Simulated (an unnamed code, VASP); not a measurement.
# Cross-check of SrB6 between VASP and the unnamed code, part 2 of 2

One calculation is typed for both programs; each brings its own data sets and cutoff. How far apart do they land?

VASP 6.6.1 and the unnamed code.

So far: Starting point; VASP: band structure, HSE06.

## Step 3: unnamed code: band structure, HSE06

Level of this step: the unnamed code beside VASP: Kohn-Sham DFT, plane waves, HSE06 (unnamed code).

The unnamed code runs on its default PAW (the set named soft_2) files.

The same cell, functional, mesh and smearing now go to the unnamed code, which takes its cutoff from its data sets.

Contents of input.yaml:

```yaml
crystal:
  lattice:
    - [4.19020605, 0.0, 0.0]
    - [0.0, 4.19020605, 0.0]
    - [0.0, 0.0, 4.19020605]
  atoms:
    - { symbol: Sr, position: [0.0, 0.0, 0.0] }
    - { symbol: B, position: [0.20313881, 0.5, 0.5] }
    - { symbol: B, position: [0.5, 0.5, 0.79686119] }
    - { symbol: B, position: [0.5, 0.5, 0.20313881] }
    - { symbol: B, position: [0.5, 0.20313881, 0.5] }
    - { symbol: B, position: [0.5, 0.79686119, 0.5] }
    - { symbol: B, position: [0.79686119, 0.5, 0.5] }
hamiltonian:
  xc: { exchange: pbe, correlation: pbe, exx: { coeff: 0.25, omega: 0.2 } }
  pseudopotentials: { kind: paw }
kpoints:
  mp_grid: { grid: [3, 3, 3] }
  band_path:
    path:
      - [0.0, 0.0, 0.0]
      - [0.0, 0.3, 0.0]
      - [0.0, 0.5, 0.0]
      - [0.3, 0.5, 0.0]
      - [0.5, 0.5, 0.0]
      - [0.2, 0.2, 0.0]
      - [0.1, 0.1, 0.1]
      - [0.4, 0.4, 0.4]
      - [0.4, 0.5, 0.4]
      - [0.1, 0.5, 0.1]
      - [0.5, 0.5, 0.1]
      - [0.5, 0.5, 0.5]
    npoints: 1
scf:
  occupations: { method: gaussian, width: 0.02 }
  n_extra_bands: 9
output:
  forces: true
  stress: true
  eigenvalues: true
  write_density: true
  write_potential: true
  elf: true
  volumetric_format: npy
```

Run with:

```
$ dft run input.yaml --threads 4 --pin off --max-ram 9216MiB --backend cpu --events-out ev --progress --plain --runs-dir out
```

Numbers of over 12 decimals in the logs are rounded to 6 here.

What it wrote:

```text
Warning: output.stress: scf.convergence.dr2_threshold = 1e-7 eV (the SCF's general default) is looser than the 7e-10 eV advised for a printed stress (1e-10 eV for each atom of the cell: 7). What an SCF threshold leaves in a stress goes as its square root, and in the free energy as the threshold itself, and one threshold admits the most on a small cell: [figures from the program's tests cut] Set scf.convergence.dr2_threshold to 7e-10 eV or tighter. The threshold is an SCF's pass mark: one that does not reach it within its budget of iterations ends unconverged, or closes short of it on a stop that the run arms, and scf.convergence.dr2_threshold's page says what that costs each kind of run
Warning: output.stress: scf.exx.energy_threshold = 1e-6 eV is looser than the 7e-8 eV advised for a stress under a hybrid functional (1e-8 eV for each atom of the cell: 7). Every SCF of the exchange loop can meet its threshold on dr2 while the loop round them stops early: no threshold on dr2 bounds what that leaves in the stress. Set scf.exx.energy_threshold to 7e-8 eV or tighter. The threshold is the loop's pass mark: a loop that does not reach it within its budget of cycles ends unconverged, and scf.exx.energy_threshold's page has the law
scf.n_extra_bands = 9 over 14 filled bands (N_el = 28.0): the run solves 23 bands
Engine: dft, aarch64-unknown-linux-gnu
Pseudopotentials: kind: paw
Pseudopotential: Sr, paw, valence charge 10, recommended cutoff 420 eV (normal), Sr.paw
Pseudopotential: B, paw, valence charge 3, recommended cutoff 420 eV (normal), B.paw
Functional definition: unnamed
  parameter a_1 = 0.25
  parameter omega_1 = 0.2/angstrom
  exchange = pbe_x + (-a_1)*pbe_x_sr(omega_1) + a_1*exact_x_sr(omega_1)
  correlation = pbe_c
Crystal: 7 atoms, lattice volume = 73.571 Å³
Basis set: ecut = 420 eV, 1419 PW (Γ), exchange–correlation on 60×60×60 points (8 copies of the dense FFT grid, shifted against one another)
Bands: 23, of which v1, the nominal top of the filled ones, is band 14 counted from 1 (13 counted from 0)
Symmetry: 48 space group operations
Space group: Pm-3m (ITA 221), of the structure as read, at distance tolerance 4.2e-5 Å
k-points: 4 of 27
Non-local potential: Sr, projectors of the file, l = 0: 3, l = 1: 2, l = 2: 2
Non-local potential: B, projectors of the file, l = 0: 2, l = 1: 2, l = 2: 1
PAW form: soft (Blöchl's): semilocal exchange-correlation on the pseudo side does not see the compensation charge
PAW frozen core: Sr, regenerated for the run's functional, and the local potential with it (the file was generated under x = pbe(κ = 0.804, μ = 0.219515), c = pbe(β = 0.066725))
PAW frozen core: B, regenerated for the run's functional, and the local potential with it (the file was generated under x = pbe(κ = 0.804, μ = 0.219515), c = pbe(β = 0.066725))
PAW one-centre angular grid: Sr, 110 points (default); XC on 64 Gauss nodes
PAW one-centre angular grid: B, 110 points (default); XC on 64 Gauss nodes
Initial density: superposition of atomic densities (neutral atoms: chi_scale 0, normalization atom), corrected by the library's trained network
Initial wavefunctions: pseudopotential atomic-orbital guess
Functional: x = pbe(κ = 0.804, μ = 0.219515), c = pbe(β = 0.066725), warm-up for x = pbe(κ = 0.804, μ = 0.219515) + 0.25 (exact − pbe) at short range (hse, ω = 0.2 Å⁻¹), c = pbe(β = 0.066725)
SCF iter   1: F=—  HF=-4482.731103 eV  |F-HF|=—  |Δ(HF+E_count)|=         —  Δρ=2.28e-3  dr2=6.89e-3  ethr=1.77e-3  ⟨swp⟩=10.0  Hψ=540  notcnv=0
preconditioner: auto → none  [insulator: Δε(μ)=0.479 eV  Ē_g=13.640 eV  σ=0.020 eV  W_gap=1.00  n_scr=18 (ndim 8)  ℏωp=22.1 eV  f_vac=0.000  D(μ)=0.00/eV (n_scr^D=0)]
iter 2 solved again at ethr=2.10e-6 eV; its pass at ethr=2.46e-5 eV (dr2=5.88e-4 eV) is discarded
SCF iter   2: F=—  HF=-4482.730282 eV  |F-HF|=—  |Δ(HF+E_count)|=   8.21e-4  Δρ=1.01e-3  dr2=5.82e-4  ethr=2.10e-6  ⟨swp⟩=2.0  Hψ=417  notcnv=0
SCF iter   3: F=—  HF=-4482.730418 eV  |F-HF|=—  |Δ(HF+E_count)|=   1.36e-4  Δρ=4.85e-4  dr2=1.05e-4  ethr=2.08e-6  ⟨swp⟩=2.8  Hψ=157  notcnv=0
SCF iter   4: F=-4482.730525 eV  HF=-4482.730515 eV  |F-HF|=1.01e-5  |Δ(HF+E_count)|=   9.69e-5  Δρ=1.63e-4  dr2=1.28e-5  ethr=3.76e-7  ⟨swp⟩=2.0  Hψ=150  notcnv=0
SCF 1 stopped early in 4 iterations: F = -4482.730525 eV  dr2 = 1.28e-5
  greatest PAW one-centre occupation: 0.986 electrons in one spin orbital (limit 2), on the Sr atom at site 0 (counted from 0), in its partial waves of l = 0
Initial density: handed on by an earlier stage of this run
Initial wavefunctions: those handed on with the density
Functional: x = pbe(κ = 0.804, μ = 0.219515) + 0.25 (exact − pbe) at short range (hse, ω = 0.2 Å⁻¹), c = pbe(β = 0.066725)
Exchange kernel: α = 0.2500, screened, ω = 0.2000 Å⁻¹, Wigner–Seitz truncation, v(0) = 1060.5103 eV·Å³, q-mesh 3×3×3, nearest image of the exchange supercell L = 12.57 Å, pair-density grid 20×20×20, without the augmentation charges, whose exchange is taken in its separable form by FFT convolution over the k-point mesh (sized by the pseudopotential files, 30×30×30 at the most), smooth part of the exact exchange by density-matrix convolution
Frozen-core exchange: fock
SCF iter   1: F=—  HF=-4486.144831 eV  |F-HF|=—  |Δ(HF+E_count)|=         —  Δρ=3.85e-3  dr2=6.85e-3  ethr=4.58e-7  ⟨swp⟩=8.8  Hψ=515  notcnv=0
preconditioner: auto → none  [insulator: Δε(μ)=1.021 eV  Ē_g=15.461 eV  σ=0.020 eV  W_gap=1.00  n_scr=18 (ndim 8)  ℏωp=22.1 eV  f_vac=0.000  D(μ)=0.00/eV (n_scr^D=0)]
SCF iter   2: F=—  HF=-4486.142038 eV  |F-HF|=—  |Δ(HF+E_count)|=   2.79e-3  Δρ=1.78e-3  dr2=1.50e-3  ethr=4.58e-7  ⟨swp⟩=4.0  Hψ=266  notcnv=0
SCF iter   3: F=—  HF=-4486.146385 eV  |F-HF|=—  |Δ(HF+E_count)|=   4.35e-3  Δρ=5.01e-4  dr2=2.14e-4  ethr=4.58e-7  ⟨swp⟩=4.0  Hψ=267  notcnv=0
SCF iter   4: F=—  HF=-4486.146312 eV  |F-HF|=—  |Δ(HF+E_count)|=   7.29e-5  Δρ=8.76e-5  dr2=1.71e-5  ethr=4.58e-7  ⟨swp⟩=3.0  Hψ=183  notcnv=0
SCF iter   5: F=—  HF=-4486.146350 eV  |F-HF|=—  |Δ(HF+E_count)|=   3.83e-5  Δρ=6.71e-5  dr2=2.64e-6  ethr=4.66e-8  ⟨swp⟩=3.0  Hψ=195  notcnv=0
SCF iter   6: F=-4486.146349 eV  HF=-4486.146349 eV  |F-HF|=1.49e-7  |Δ(HF+E_count)|=   7.70e-7  Δρ=1.64e-5  dr2=3.72e-7  ethr=8.72e-9  ⟨swp⟩=2.8  Hψ=179  notcnv=0
SCF 2 stopped early in 6 iterations: F = -4486.146349 eV  dr2 = 3.72e-7
  Residual-converged pass: ⟨swp⟩=3.8  Hψ=209  notcnv=0  max |occ|·‖R‖ = 5.9e-6 eV (tolerance 6.7e-6 eV)  dr2=3.70e-7  dr2_onsite=4.60e-9  max |Δocc| = 1.7e-296
  greatest PAW one-centre occupation: 0.987 electrons in one spin orbital (limit 2), on the Sr atom at site 0 (counted from 0), in its partial waves of l = 0
hybrid outer 1: dexx = +5.197e-3 eV, tail = 5.95e-6 eV
Exchange kernel: α = 0.2500, screened, ω = 0.2000 Å⁻¹, Wigner–Seitz truncation, v(0) = 1060.5103 eV·Å³, q-mesh 3×3×3, nearest image of the exchange supercell L = 12.57 Å, pair-density grid 20×20×20, without the augmentation charges, whose exchange is taken in its separable form by FFT convolution over the k-point mesh (sized by the pseudopotential files, 30×30×30 at the most), smooth part of the exact exchange by density-matrix convolution
Frozen-core exchange: fock
SCF iter   1: F=—  HF=-4486.146359 eV  |F-HF|=—  |Δ(HF+E_count)|=         —  Δρ=2.17e-5  dr2=9.25e-8  ethr=1.06e-7  ⟨swp⟩=5.2  Hψ=252  notcnv=0
preconditioner: auto → none  [insulator: Δε(μ)=1.033 eV  Ē_g=15.467 eV  σ=0.020 eV  W_gap=1.00  n_scr=18 (ndim 8)  ℏωp=22.1 eV  f_vac=0.000  D(μ)=0.00/eV (n_scr^D=0)]
SCF iter   2: F=—  HF=-4486.146359 eV  |F-HF|=—  |Δ(HF+E_count)|=   1.20e-8  Δρ=1.06e-5  dr2=2.58e-8  ethr=3.17e-10  ⟨swp⟩=3.0  Hψ=195  notcnv=0
SCF iter   3: F=—  HF=-4486.146359 eV  |F-HF|=—  |Δ(HF+E_count)|=   7.40e-9  Δρ=2.40e-6  dr2=7.16e-9  ethr=7.87e-11  ⟨swp⟩=3.0  Hψ=169  notcnv=0
SCF iter   4: F=-4486.146359 eV  HF=-4486.146359 eV  |F-HF|=7.56e-10  |Δ(HF+E_count)|=   2.69e-8  Δρ=1.07e-6  dr2=9.91e-10  ethr=1.08e-11  ⟨swp⟩=4.2  Hψ=250  notcnv=0  defer=2
SCF 3 converged in 4 iterations: F = -4486.146359 eV  dr2 = 9.91e-10
  Residual-converged pass: ⟨swp⟩=2.8  Hψ=166  notcnv=0  max |occ|·‖R‖ = 8.2e-7 eV (tolerance 8.3e-7 eV)  dr2=9.89e-10  dr2_onsite=1.09e-10  max |Δocc| = 1.9e-298
hybrid outer 2: dexx = +7.194e-8 eV, tail = 4.18e-9 eV, Δε = 7.52e-4 eV (about 2.05e-5 eV left of the loop's levels), ΔF = 2.28e-4 eV/Å (tail 9.56e-5)
NSCF: frozen V_eff on 12 k-points
hybrid SCF converged: 2 outer / 10 inner (+4 warm-up), last move |dexx| = 7.19e-8 eV, tail = 4.18e-9 eV
Stability not checked: this state was not tested for a lower state beside it, because the functional holds exact exchange (a hybrid, or Hartree-Fock), whose exchange loop this test does not read (fock_operator; see scf.lower_state_search)
Free energy (F): -4486.146359 eV
Frozen-core exchange: fock
Harris-Foulkes:  -4486.146359 eV  (|F-HF|=7.56e-10)
Internal energy: -4486.146359 eV  (E = F + TS)
E sigma→0 (E₀):  -4486.146359 eV
Fermi energy:    9.000830 eV
--- Per-component energies (eV) ---
  E_band       = -63.904081
  E_kinetic    = 544.658511
  E_local      = -737.356343  (includes V_loc(G=0)·N_el)
  E_nonlocal   = 268.389035
  E_hartree    = 174.322808
  E_xc         = -298.475976
  E_vxc        = -317.509570  (∫ρ·V_xc dr)
  E_exx        = -56.042709  (= α·E_x^exact, valence–valence)
  E_paw        = -3184.204743  (= ΣΔE_a)
  E_vpaw       = -58.645717  (= ΣTr[D̂ρ^β])
  E_aug_tail   = -0.000017  (compensation charges beyond the density's cutoff)
  E_ewald      = -1196.989456
  E_core_change = -0.447470  (= ΣΔE_core)
  E_smearing   = -0.000000  (= −TS)
  E_closure    = -0.000000  (closes the sum)
  Σ components = -4486.146359   (vs F -4486.146359, Δ=0.00e0)
--- Forces (eV/Å), atoms counted from 1 ---
  atom   1  Sr     0.00000000    -0.00000000    -0.00000000
  atom   2  B      0.50087216     0.00000000    -0.00000000
  atom   3  B     -0.00000000     0.00000000    -0.50087216
  atom   4  B     -0.00000000     0.00000000     0.50087216
  atom   5  B     -0.00000000     0.50087216     0.00000000
  atom   6  B      0.00000000    -0.50087216     0.00000000
  atom   7  B     -0.50087216    -0.00000000     0.00000000
  max |Σ_I F_I| component: 2.22e-16 eV/Å
--- Stress (GPa, compression-positive) ---
       -0.734155       0.000000       0.000000
        0.000000      -0.734155       0.000000
        0.000000       0.000000      -0.734155
  P = ⅓ Tr σ = -0.7342 GPa (-7.342 kbar)
--- Band table (eV) ---
  k-point 0: bands = [... 10 lower, 2.5339, 8.2064, 8.2064, 8.2064, 12.1021, 12.1021, 12.1021, 13.5215, ... 5 higher]
  k-point 1: bands = [... 10 lower, 5.6853, 6.5926, 6.5926, 8.4846, 9.5171, 13.1208, 13.1208, 14.0170, ... 5 higher]
  k-point 2: bands = [... 10 lower, 5.7963, 6.0558, 6.0633, 6.6474, 11.7517, 11.9291, 14.9045, 15.4238, ... 5 higher]
  k-point 3: bands = [... 10 lower, 4.8753, 6.2011, 6.4120, 6.4120, 14.2594, 14.2594, 14.7697, 15.0732, ... 5 higher]
```

Elapsed: 20 s, on 4 threads of Arm Neoverse V1, shared host; peak memory 0.55 GiB; 68 s of CPU time.

## Step 4: Differences

Known differences besides the PAW data sets themselves: exact exchange at q = 0 is treated differently, which shows on coarse meshes; VASP keeps PBE cores, the unnamed code makes them for the functional; VASP takes a coarser grid for exact exchange (PRECFOCK = Fast). Total energies have different zeros and are not compared.

Both answers:

```
                     quantity  unnamed  VASP  difference
gap over the path points (eV)   0.438  0.426      +0.011
```

Forces (eV/Å; atoms numbered as in POSCAR):

```
atom       unnamed x, y, z          VASP x, y, z
 Sr1   0.000, 0.000, 0.000   0.000, 0.000, 0.000
  B2   0.501, 0.000, 0.000   0.481, 0.000, 0.000
  B3  0.000, 0.000, -0.501  0.000, 0.000, -0.481
  B4   0.000, 0.000, 0.501   0.000, 0.000, 0.481
  B5   0.000, 0.501, 0.000   0.000, 0.481, 0.000
  B6  0.000, -0.501, 0.000  0.000, -0.481, 0.000
  B7  -0.501, 0.000, 0.000  -0.481, 0.000, 0.000
```

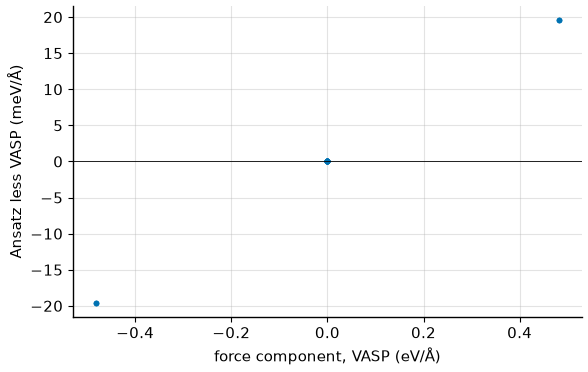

Difference of the force components against their size.

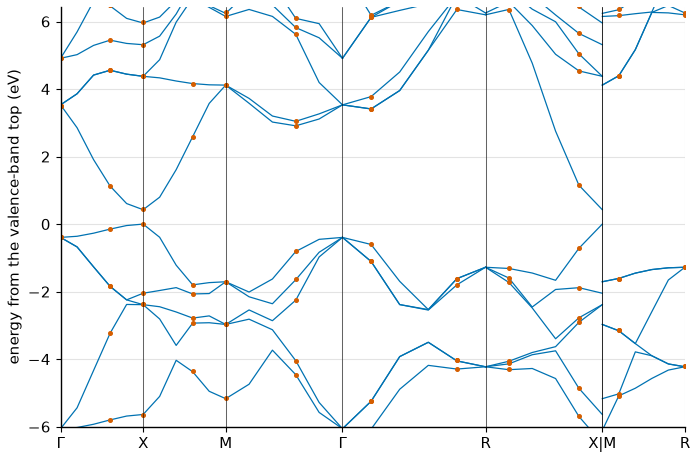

Bands from VASP (lines) and levels from the unnamed code (dots). Dots without a line are higher empty bands that the VASP plot leaves out.

Levels at points of the path, from each program's valence-band top (eV; 4 filled, then empty):

```
k (reciprocal lattice)                                 unnamed                                    VASP
     0.000 0.000 0.000  -6.06 -0.38 -0.38 -0.38 3.51 3.51 3.51  -6.06 -0.39 -0.39 -0.39 3.53 3.53 3.53
     0.000 0.300 0.000  -3.23 -1.84 -1.84 -0.14 1.13 4.56 4.56  -3.23 -1.84 -1.84 -0.15 1.13 4.56 4.56
     0.000 0.500 0.000   -2.38 -2.38 -2.05 0.00 0.44 4.39 4.39   -2.39 -2.39 -2.05 0.00 0.43 4.38 4.38
     0.300 0.500 0.000  -2.93 -2.77 -2.06 -1.80 2.59 4.16 6.72  -2.93 -2.78 -2.07 -1.80 2.59 4.16 6.70
     0.500 0.500 0.000  -2.96 -2.96 -1.71 -1.71 4.11 4.11 6.17  -2.97 -2.97 -1.71 -1.71 4.12 4.12 6.15
     0.200 0.200 0.000  -4.04 -2.25 -1.64 -0.81 2.92 3.04 5.62  -4.05 -2.25 -1.65 -0.81 2.91 3.04 5.62
     0.100 0.100 0.100  -5.25 -1.10 -1.10 -0.60 3.41 3.41 3.76  -5.25 -1.11 -1.11 -0.60 3.41 3.41 3.78
     0.400 0.400 0.400  -4.04 -1.80 -1.61 -1.61 6.36 6.78 6.78  -4.05 -1.80 -1.62 -1.62 6.36 6.77 6.77
     0.400 0.500 0.400  -4.05 -1.73 -1.60 -1.31 6.35 6.58 6.94  -4.06 -1.73 -1.60 -1.31 6.36 6.58 6.93
     0.100 0.500 0.100  -2.91 -2.77 -1.88 -0.72 1.16 4.55 5.05  -2.91 -2.77 -1.88 -0.72 1.15 4.54 5.04
```

The forces differ by 10 meV/Å r.m.s., which is 4.1 % of the r.m.s. force of 0.26 eV/Å (both taken over all components). Among the levels compared (up to four filled and three empty ones at each point), filled levels agree within 13 meV and empty ones within 34 meV.

## Step 5: What came out

```
difference in gap over the path points (band structure, HSE06) : 0.011 eV
r.m.s. force difference (band structure, HSE06)                : 4.1 % of the r.m.s. force
```

The r.m.s. force difference is 4.1 % of the r.m.s. force (band structure, HSE06), beyond the 3 % picked in this series as the mark of a large difference. How closely two codes agree says nothing of how well the functional describes the real material.

[Lines on the potential files, build, host, timing and source positions are cut from VASP's logs without a mark.]

[Logs are printed without paths, hosts, clocks, repeated set-up lines and the standing remarks that a program may print on its own settings, such as how far it seeks lower states.]

[Hosts, paths, dates, database ids (printed as entryN), source tags and the programs' standing remarks are cut or masked in the printed files.]
